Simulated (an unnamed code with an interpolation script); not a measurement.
# What G₀W₀ does to the density of states of Ta₂O₅

Ta₂O₅, monoclinic, space group Pm (No. 6); a = 6.227 Å, b = 3.875 Å, c = 7.425 Å and β = 90.0°. LDA levels and G₀W₀ quasiparticle levels, both computed with an electronic-structure code and interpolated to a dense mesh through Wannier functions; each level is drawn as a Gaussian (σ = 0.25 eV), and only the bands next to the gap are shown, the empty ones as far up as the interpolation can be trusted.

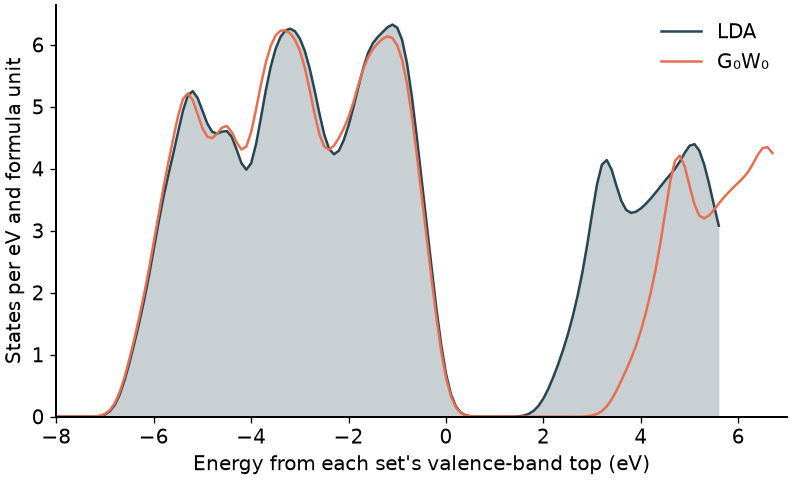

The quasiparticle correction widens the gap from 1.87 to 3.27 eV. The filled bands in the plot are 6.64 eV wide in LDA and 6.67 eV in G₀W₀. The run has no spin–orbit coupling, which matters for Ta. With larger bases and denser meshes the G₀W₀ gap would still shift a little. It also depends on the LDA levels that it starts from. The run says nothing on whether this crystal structure is the stable one.

Wall times in the study that this comes from, which may hold more runs than are used here (LDA, Ta2O5, 14 atoms, k-mesh 4×4×2, cutoff 420 eV), all on 1 × NVIDIA GB200 (shared by up to 2 runs) with 16 threads of Arm Neoverse V2, shared host:

| run | empty bands | screening cutoff | frequencies | wall time |
| --- | --- | --- | --- | --- |
| SCF and Wannier overlaps | – | – | – | 36 s |
| G0W0 | 1327 | 220 eV | contour deformation | 5.5 min |
